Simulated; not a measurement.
# RhH: phonon dispersion

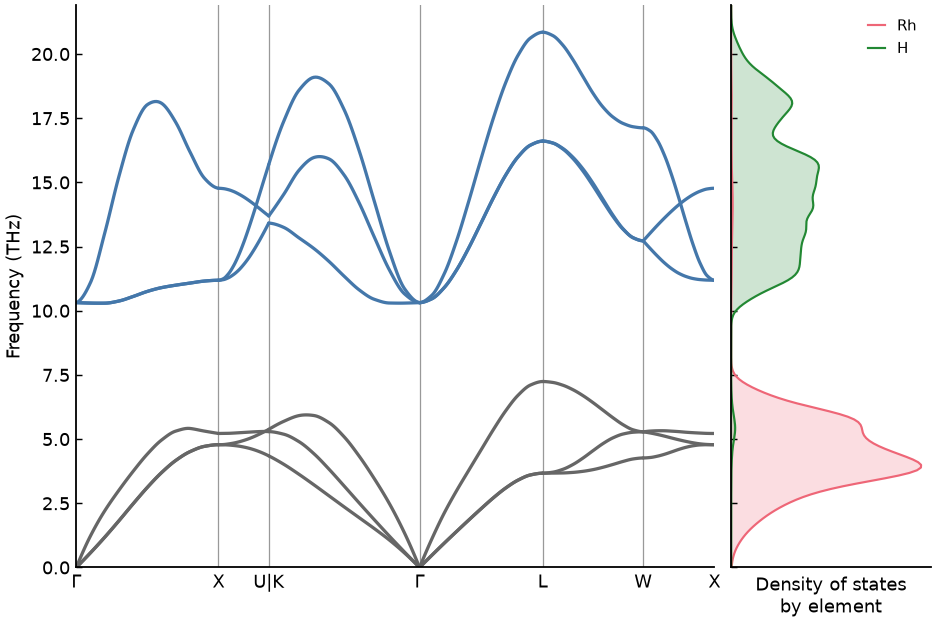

RhH (space group Fm3̄m, No. 225), a = 3.990 Å. The phonons were computed with PBEsol by density-functional perturbation theory on 4 × 4 × 4 wavevectors (a plane-wave cutoff of 420 eV and 20 × 20 × 20 k-points), at the computed lattice constants. Acoustic and optical branches have colours of their own. The density of states beside it is slightly smoothed.

Six branches are drawn, three for each of the two atoms of the primitive cell. A gap from 7.24 to 10.29 THz parts the acoustic from the optical branches. Under the gap Rh carries nearly 100 % of the kinetic energy, over it H carries nearly 100 %. Along Γ–X, for example, the two lowest branches coincide: they are the transverse acoustic pair, which reaches 4.78 THz at X. At 300 K the thermal energy kT corresponds to 6.25 THz; the harmonic heat capacity then reaches 80 % of the classical 3R per mole of atoms. The zero-point energy comes to 60 meV per atom.

The structure is taken as given: this run doesn't tell whether it is the form that the compound takes at room conditions.

Measured cost: 5.1 min on 4 threads of Intel Xeon Platinum 8375C at 2.90GHz (Ice Lake), shared host (DFPT phonons, PBEsol, HRh, 2 atoms, k-mesh 20×20×20, cutoff 420 eV, q-mesh 4×4×4).
